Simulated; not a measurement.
# Single-point calculation, with input and output: AlHO

The run: single-point calculation of AlHO. Method and program: RKS B3LYP-D4/def2-TZVPP.

The geometry comes from this level: PBE0-D4/def2-TZVP.

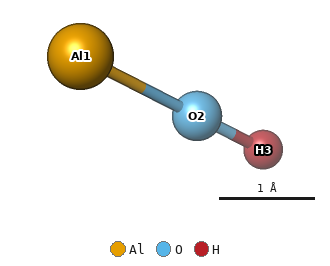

**Figure 1.** The input geometry (ball-and-stick view, seen at an oblique angle; atoms are numbered from 1 in the order of the input). Sticks mark near contacts.

### Input
```yaml
crystal:
  periodic: [false, false, false]
  atoms:
    - {symbol: Al, position_ang: [-1.270234, -1.130230, -0.634018]}
    - {symbol: O, position_ang: [-0.455746, -1.010530, -2.092069]}
    - {symbol: H, position_ang: [0.007434, -0.942198, -2.918764]}
basis:
  gaussian: {orbitals: def2-TZVPP}
hamiltonian: {xc: {name: B3LYP}, dispersion: d4}
```

Command:
```bash
dft run in.yaml --threads 4 --pin off --events-out ev --progress --plain --max-ram 9574MiB
```

### The program's output
```
Functional definition: B3LYP
  name "B3LYP"
  cite "Stephens, Devlin, Chabalowski & Frisch, J. Phys. Chem. 98, 11623 (1994) doi:10.1021/j100096a001"
  cite "Becke, Phys. Rev. A 38, 3098 (1988) doi:10.1103/PhysRevA.38.3098"
  cite "Lee, Yang & Parr, Phys. Rev. B 37, 785 (1988) doi:10.1103/PhysRevB.37.785"
  cite "Vosko, Wilk & Nusair, Can. J. Phys. 58, 1200 (1980) doi:10.1139/p80-159"
  parameter a0 = 0.2
  parameter ax = 0.72
  parameter ac = 0.81
  exchange = (1 - a0 - ax)*slater_x + ax*b88_x + a0*exact_x
  correlation = (1 - ac)*vwn_rpa_c + ac*lyp_c
503 factors; their error is unknown
mean field evaluation 1: about -8656.0398 eV, gradient 6.5e1 eV
mean field evaluation 2: about -8591.6194 eV, gradient 1.7e2 eV
mean field evaluation 4: about -8663.0123 eV, gradient 4.0e0 eV
mean field evaluation 8: about -8663.0454 eV, gradient 1.0e-2 eV
mean field evaluation 16: about -8663.0581 eV, gradient 1.7e-5 eV
mean field -8663.05808123 eV, -318.3615124534 hartree, gradient 1.7e-5 eV, S^2 0.000000; 0 other end points of the search recorded, 0 dependent functions left out
reference -8663.05825608 eV, -318.3615188793 hartree; 11, 11 occupied and 76, 76 virtual orbitals, 503 factors
Total energy: -8663.11517300 eV, -318.3636105375 hartree
```

### Results in brief

```tsv
quantity	value
outcome	converged
total energy	−8663.1152 eV
mean-field energy	−8663.0583 eV
dispersion energy	−0.0569 eV
SCF solution under orbital rotations	stable
hardware	4 threads of Arm Neoverse V2, 23 GiB of memory available, shared host
peak memory	0.44 GiB
```
